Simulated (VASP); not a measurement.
# Ru: core levels calculation (part 1 of 3)

Ru (P6₃/mmc, 16 atoms in the cell), computed with Kohn-Sham DFT of a periodic cell, PBEsol, VASP PAW PBE potentials, recommended, no spin polarisation (VASP 6.6.1).

The structure derives from an entry of the Crystallography Open Database.

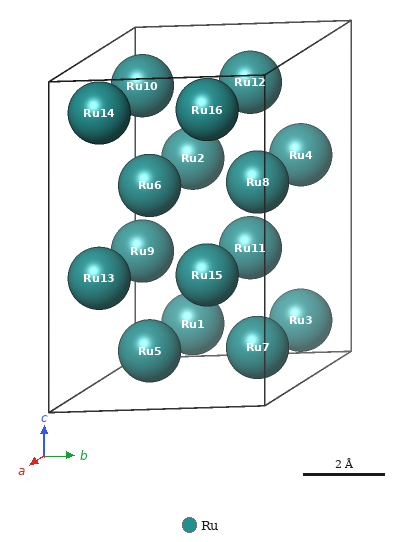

Fig. 1: The structure as given in the input (spheres-only view of the cell of the calculation, seen slightly off an axis; atoms are numbered from 1 in the order of the input).

INCAR:
```
  ALGO = Normal
  CLL = 2
  CLN = 3
  CLNT = 1
  CLZ = 1
  EDIFF = 1E-6
  ENCUT = 300
  GGA = PS
  ICORELEVEL = 2
  ISIF = 2
  ISMEAR = 1
  KPAR = 4
  LASPH = True
  LCHARG = False
  LREAL = False
  LWAVE = False
  NELECT = 225.0
  NELM = 80
  PREC = Accurate
  SIGMA = 0.1
```

KPOINTS:
```
k-points
0
Gamma
  7 7 4
```

POSCAR:
```
Ru
1.0
    5.4116000000      0.0000000000      0.0000000000
   -2.7058000000      4.6865830750      0.0000000000
    0.0000000000      0.0000000000      8.5638000000
Ru Ru
1 15
Direct
    0.1666666666      0.3333333334      0.1250000000
    0.1666666666      0.3333333334      0.6250000000
    0.1666666666      0.8333333333      0.1250000000
    0.1666666666      0.8333333333      0.6250000000
    0.6666666666      0.3333333334      0.1250000000
    0.6666666666      0.3333333334      0.6250000000
    0.6666666666      0.8333333333      0.1250000000
    0.6666666666      0.8333333333      0.6250000000
    0.3333333334      0.1666666666      0.3750000000
    0.3333333334      0.1666666666      0.8750000000
    0.3333333334      0.6666666666      0.3750000000
    0.3333333334      0.6666666666      0.8750000000
    0.8333333333      0.1666666666      0.3750000000
    0.8333333333      0.1666666666      0.8750000000
    0.8333333333      0.6666666666      0.3750000000
    0.8333333333      0.6666666666      0.8750000000
```

Machine: 4 threads of Intel Xeon (Sapphire Rapids), 256 GiB of memory available, shared host.

Command:
```bash
cat potpaw_PBE.64/Ru_pv/POTCAR potpaw_PBE.64/Ru_pv/POTCAR > POTCAR
mpirun -np 4 vasp_std > vasp.out
```

OSZICAR:
```
N       E                     dE             d eps       ncg     rms          rms(c)
DAV:   1     0.197900461215E+04    0.19790E+04   -0.10010E+05  6968   0.127E+03
DAV:   2    -0.322626645038E+03   -0.23016E+04   -0.22112E+04  6824   0.474E+02
DAV:   3    -0.434447212679E+03   -0.11182E+03   -0.10488E+03  8269   0.991E+01
DAV:   4    -0.439038746365E+03   -0.45915E+01   -0.44687E+01  7596   0.150E+01
DAV:   5    -0.439185404186E+03   -0.14666E+00   -0.14579E+00  8331   0.242E+00    0.814E+01
DAV:   6    -0.434640708755E+03    0.45447E+01   -0.12972E+02  6958   0.470E+01    0.381E+01
DAV:   7    -0.434664774377E+03   -0.24066E-01   -0.53428E+01  7123   0.401E+01    0.633E+01
DAV:   8    -0.430624486412E+03    0.40403E+01   -0.26333E+01  7705   0.267E+01    0.325E+01
DAV:   9    -0.422291986796E+03    0.83325E+01   -0.13538E+01  7644   0.185E+01    0.128E+01
DAV:  10    -0.419117938380E+03    0.31740E+01   -0.52649E+00  7275   0.112E+01    0.150E+01
DAV:  11    -0.418950071546E+03    0.16787E+00   -0.57008E-01  7192   0.378E+00    0.139E+01
DAV:  12    -0.418891321837E+03    0.58750E-01   -0.35763E-02  7653   0.739E-01    0.133E+01
DAV:  13    -0.418682707103E+03    0.20861E+00   -0.78297E-02  7253   0.180E+00    0.104E+01
DAV:  14    -0.418349189444E+03    0.33352E+00   -0.43282E-01  7034   0.344E+00    0.247E+00
DAV:  15    -0.418445801419E+03   -0.96612E-01   -0.45008E-01  7311   0.302E+00    0.551E+00
DAV:  16    -0.418431384141E+03    0.14417E-01   -0.44569E-02  6930   0.110E+00    0.588E+00
DAV:  17    -0.418339012312E+03    0.92372E-01   -0.10733E-01  7069   0.169E+00    0.277E+00
DAV:  18    -0.418335455105E+03    0.35572E-02   -0.13266E-02  7283   0.410E-01    0.823E-01
DAV:  19    -0.418334931883E+03    0.52322E-03   -0.49710E-03  7131   0.343E-01    0.207E-01
DAV:  20    -0.418334510674E+03    0.42121E-03   -0.74921E-04  6883   0.140E-01    0.129E-01
DAV:  21    -0.418334427619E+03    0.83055E-04   -0.17572E-04  7170   0.570E-02    0.206E-02
DAV:  22    -0.418334432038E+03   -0.44186E-05   -0.26446E-05  6183   0.205E-02    0.322E-02
DAV:  23    -0.418334426050E+03    0.59880E-05   -0.58794E-06  5635   0.115E-02    0.124E-02
DAV:  24    -0.418334425077E+03    0.97258E-06   -0.11922E-06  3975   0.480E-03
   1 F= -.41833443E+03 E0= -.41833697E+03  d E =0.762525E-02
```

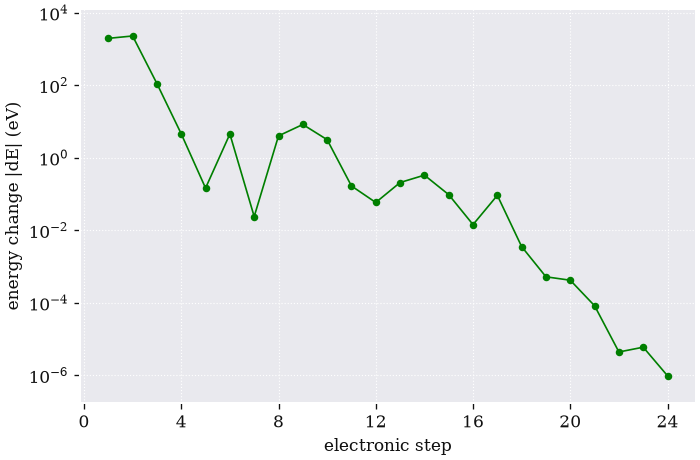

Fig. 2: Convergence of the self-consistent field: energy change |dE| against the electronic step. It takes 24 electronic steps. The density is held fixed in the first few steps, and dE rises again when its update begins.

Parts of OUTCAR:
```
EDIFF = 1E-6
   ENCUT = 300
   GGA = PS
   ISIF = 2
   ISMEAR = 1
   LASPH = True
   LREAL = False
   NELECT = 225.0
   NELM = 80
   PREC = Accurate

 ion  position               nearest neighbor table
   1  0.167  0.333  0.125-  11 2.65  12 2.65  13 2.65  14 2.65   9 2.65  10 2.65   3 2.71   7 2.71
                             5 2.71   5 2.71   7 2.71   3 2.71
   2  0.167  0.333  0.625-  11 2.65  12 2.65  13 2.65  14 2.65   9 2.65  10 2.65   4 2.71   8 2.71
                             6 2.71   6 2.71   8 2.71   4 2.71
   3  0.167  0.833  0.125-   9 2.65  10 2.65  15 2.65  16 2.65  11 2.65  12 2.65   1 2.71   5 2.71
                             7 2.71   7 2.71   5 2.71   1 2.71
   4  0.167  0.833  0.625-   9 2.65  10 2.65  15 2.65  16 2.65  11 2.65  12 2.65   2 2.71   6 2.71
                             8 2.71   8 2.71   6 2.71   2 2.71
   5  0.667  0.333  0.125-  15 2.65  16 2.65   9 2.65  10 2.65  13 2.65  14 2.65   7 2.71   3 2.71
                             1 2.71   1 2.71   3 2.71   7 2.71
   6  0.667  0.333  0.625-  15 2.65  16 2.65   9 2.65  10 2.65  13 2.65  14 2.65   8 2.71   4 2.71
                             2 2.71   2 2.71   4 2.71   8 2.71
   7  0.667  0.833  0.125-  11 2.65  12 2.65  13 2.65  14 2.65  15 2.65  16 2.65   5 2.71   1 2.71
                             3 2.71   3 2.71   1 2.71   5 2.71
   8  0.667  0.833  0.625-  11 2.65  12 2.65  13 2.65  14 2.65  15 2.65  16 2.65   6 2.71   2 2.71
                             4 2.71   4 2.71   2 2.71   6 2.71
   9  0.333  0.167  0.375-   5 2.65   6 2.65   3 2.65   4 2.65   1 2.65   2 2.65  13 2.71  15 2.71
                            11 2.71  11 2.71  15 2.71  13 2.71
  10  0.333  0.167  0.875-   5 2.65   6 2.65   3 2.65   4 2.65   1 2.65   2 2.65  14 2.71  16 2.71
                            12 2.71  12 2.71  16 2.71  14 2.71
  11  0.333  0.667  0.375-   1 2.65   2 2.65   7 2.65   8 2.65   3 2.65   4 2.65  15 2.71  13 2.71
                             9 2.71   9 2.71  13 2.71  15 2.71
  12  0.333  0.667  0.875-   1 2.65   2 2.65   7 2.65   8 2.65   3 2.65   4 2.65  16 2.71  14 2.71
                            10 2.71  10 2.71  14 2.71  16 2.71
  13  0.833  0.167  0.375-   7 2.65   8 2.65   1 2.65   2 2.65   5 2.65   6 2.65   9 2.71  11 2.71
                            15 2.71  15 2.71  11 2.71   9 2.71
  14  0.833  0.167  0.875-   7 2.65   8 2.65   1 2.65   2 2.65   5 2.65   6 2.65  10 2.71  12 2.71
                            16 2.71  16 2.71  12 2.71  10 2.71
  15  0.833  0.667  0.375-   5 2.65   6 2.65   3 2.65   4 2.65   7 2.65   8 2.65  11 2.71   9 2.71
                            13 2.71  13 2.71   9 2.71  11 2.71
  16  0.833  0.667  0.875-   5 2.65   6 2.65   3 2.65   4 2.65   7 2.65   8 2.65  12 2.71  10 2.71
                            14 2.71  14 2.71  10 2.71  12 2.71

  LATTYP: Found a hexagonal cell.
 ALAT       =     5.4116000000
 C/A-ratio  =     1.5824894671

  Lattice vectors:

 A1 = (   5.4116000000,   0.0000000000,   0.0000000000)
 A2 = (  -2.7058000000,   4.6865830750,   0.0000000000)
 A3 = (   0.0000000000,   0.0000000000,   8.5638000000)

Analysis of symmetry for initial positions (statically):
=====================================================================
 Subroutine PRICEL returns:
 Original cell was already a primitive cell.

 Routine SETGRP: Setting up the symmetry group for a
 hexagonal supercell.

 Subroutine GETGRP returns: Found 12 space group operations
 (whereof  2 operations were pure point group operations)
 out of a pool of 24 trial point group operations.

The static configuration has the point symmetry C_1h.
 The point group associated with its full space group is D_3h.

Analysis of symmetry for dynamics (positions and initial velocities):
=====================================================================
 Subroutine PRICEL returns:
 Original cell was already a primitive cell.

 Routine SETGRP: Setting up the symmetry group for a
 hexagonal supercell.

 Subroutine GETGRP returns: Found 12 space group operations
 (whereof  2 operations were pure point group operations)
 out of a pool of 24 trial point group operations.

The dynamic configuration has the point symmetry C_1h.
 The point group associated with its full space group is D_3h.

 Subroutine INISYM returns: Found 12 space group operations
 (whereof  2 operations are pure point group operations),
 and found     1 'primitive' translations

----------------------------------------------------------------------------------------

                                     Primitive cell

  volume of cell :     217.1944

  direct lattice vectors                    reciprocal lattice vectors
     5.411600000  0.000000000  0.000000000     0.184788233  0.106687536  0.000000000
    -2.705800000  4.686583075  0.000000000     0.000000000  0.213375072  0.000000000
     0.000000000  0.000000000  8.563800000     0.000000000  0.000000000  0.116770592

  length of vectors
     5.411600000  5.411600000  8.563800000     0.213375072  0.213375072  0.116770592

  position of ions in fractional coordinates (direct lattice)
     0.166666667  0.333333333  0.125000000
     0.166666667  0.333333333  0.625000000
     0.166666667  0.833333333  0.125000000
     0.166666667  0.833333333  0.625000000
     0.666666667  0.333333333  0.125000000
     0.666666667  0.333333333  0.625000000
     0.666666667  0.833333333  0.125000000
     0.666666667  0.833333333  0.625000000
     0.333333333  0.166666667  0.375000000
     0.333333333  0.166666667  0.875000000
     0.333333333  0.666666667  0.375000000
     0.333333333  0.666666667  0.875000000
     0.833333333  0.166666667  0.375000000
     0.833333333  0.166666667  0.875000000
     0.833333333  0.666666667  0.375000000
     0.833333333  0.666666667  0.875000000

  ion indices of the primitive-cell ions
   primitive index   ion index
                 1           1
                 2           2
                 3           3
                 4           4
                 5           5
                 6           6
                 7           7
                 8           8
                 9           9
                10          10
                11          11
                12          12
                13          13
                14          14
                15          15
                16          16

----------------------------------------------------------------------------------------

 KPOINTS: k-points

Automatic generation of k-mesh.
 Grid dimensions read from file:
 generate k-points for:    7    7    4

 Generating k-lattice:

  Cartesian coordinates                     Fractional coordinates (reciprocal lattice)
     0.026398319  0.015241077  0.000000000     0.142857143  0.000000000  0.000000000
     0.000000000  0.030482153  0.000000000     0.000000000  0.142857143  0.000000000
     0.000000000  0.000000000  0.029192648     0.000000000  0.000000000  0.250000000

  Length of vectors
     0.030482153  0.030482153  0.029192648

  Shift w.r.t. Gamma in fractional coordinates (k-lattice)
     0.000000000  0.000000000  0.000000000

 Subroutine IBZKPT returns following result:
 ===========================================

 Found     24 irreducible k-points:

 Following reciprocal coordinates:
            Coordinates               Weight
  0.000000  0.000000  0.000000      1.000000
  0.142857 -0.000000  0.000000      6.000000
  0.285714 -0.000000  0.000000      6.000000
  0.428571 -0.000000  0.000000      6.000000
  0.142857  0.142857  0.000000      6.000000
  0.285714  0.142857  0.000000     12.000000
  0.428571  0.142857  0.000000      6.000000
  0.285714  0.285714  0.000000      6.000000
  0.000000  0.000000  0.250000      2.000000
  0.142857 -0.000000  0.250000     12.000000
  0.285714 -0.000000  0.250000     12.000000
  0.428571 -0.000000  0.250000     12.000000
  0.142857  0.142857  0.250000     12.000000
  0.285714  0.142857  0.250000     24.000000
  0.428571  0.142857  0.250000     12.000000
  0.285714  0.285714  0.250000     12.000000
  0.000000  0.000000  0.500000      1.000000
  0.142857 -0.000000  0.500000      6.000000
  0.285714 -0.000000  0.500000      6.000000
  0.428571 -0.000000  0.500000      6.000000
  0.142857  0.142857  0.500000      6.000000
  0.285714  0.142857  0.500000     12.000000
  0.428571  0.142857  0.500000      6.000000
  0.285714  0.285714  0.500000      6.000000
   k-points           NKPTS =     24   k-points in BZ     NKDIM =     24   number of bands    NBANDS=    135
   number of dos      NEDOS =    301   number of ions     NIONS =     16
   total plane-waves  NPLWV =  49152
   dimension x,y,z NGX =    32 NGY =   32 NGZ =   48
   dimension x,y,z NGXF=    64 NGYF=   64 NGZF=   96
   ions per type =               1  15
   NGX,Y,Z   is equivalent  to a cutoff of   9.83,  9.83,  9.32 a.u.
   NGXF,Y,Z  is equivalent  to a cutoff of  19.66, 19.66, 18.64 a.u.
 SYSTEM =  unknown system
   PREC   = accura    normal or accurate (medium, high low for compatibility)
   ISTART =      0    job   : 0-new  1-cont  2-samecut
   ICHARG =      2    charge: 1-file 2-atom 10-const
   ISPIN  =      1    spin polarized calculation?
   LNONCOLLINEAR =      F non collinear calculations
   LSORBIT =      F    spin-orbit coupling
   LASPH  =      T    aspherical Exc in radial PAW
   ENCUT  =  300.0 eV  22.05 Ry    4.70 a.u.   7.64  7.64 12.09*2*pi/ulx,y,z
   NELM   =     80;   NELMIN=  2; NELMDL= -5     # of ELM steps
   EDIFF  = 0.1E-05   stopping-criterion for ELM
   LREAL  =      F    real-space projection
   EDIFFG = 0.1E-04   stopping-criterion for IOM
   NSW    =      0    number of steps for IOM
   IBRION =     -1    ionic relax: 0-MD 1-quasi-New 2-CG
   NFREE  =      0    steps in history (QN), initial steepest desc. (CG)
   ISIF   =      2    stress and relaxation
   ISYM   =      2    0-nonsym 1-usesym 2-fastsym
   POTIM  = 0.5000    time-step for ionic-motion
   TEBEG  =    0.0;   TEEND  =   0.0 temperature during run
   PSTRESS=    0.0 pullay stress
   NELECT =     225.0000    total number of electrons
   NUPDOWN=      -1.0000    fix difference up-down
   EMIN   =  10.00;   EMAX   =-10.00  energy-range for DOS
   EFERMI =   0.00;   METHOD = LEGACY
   ISMEAR =     1;   SIGMA  =   0.10  broadening in eV -4-tet -1-fermi 0-gaus
   EFERMI_NEDOS =   21; number of points for ismear=-14 and -15
   IALGO  =     38    algorithm
   IMIX   =      4    mixing-type and parameters
     AMIX     =   0.40;   BMIX     =  1.00
     AMIX_MAG =   1.60;   BMIX_MAG =  1.00
  volume/ion in A,a.u.               =      13.57        91.61
  Fermi-wavevector in a.u.,A,eV,Ry     =   1.656480  3.130293 37.333374  2.743926
  Thomas-Fermi vector in A             =   2.744397
   LORBIT       =      0    0 simple, 1 ext, 2 COOP (PROOUT), +10 PAW based schemes
   GGA     = PS    functional components
   LHFCALC =     F    Hartree Fock is set to
   AEXX    =    0.0000 exact exchange contribution
   IVDW    =     0    specifies the selected vdW correction
   LEPSILON=     F    determine dielectric tensor
   LRPA    =     F    only Hartree local field effects (RPA)
 non-spin polarized calculation
 Methfessel and Paxton  Order N= 1 SIGMA  =   0.10
  energy-cutoff  :      300.00
  volume of cell :      217.19
 maximum number of plane-waves:      2604
 NGX is ok and might be reduce to    32
   NGX = 15   NGY = 15   NGZ = 25

 number of electron     225.0000132 magnetization

 Free energy of the ion-electron system (eV)
  ---------------------------------------------------
  ext. energy  EPLUGINS =         0.00000000
  ---------------------------------------------------
  free energy    TOTEN  =      -418.33442508 eV

  energy without entropy =     -418.34205033  energy(sigma->0) =     -418.33696683
```

Timing: the VASP run behind this (16 atoms in its input) needed 2.5 min (wall time) on 4 MPI ranks of Intel Xeon Platinum 8488C (Sapphire Rapids). The machine was shared with other jobs.
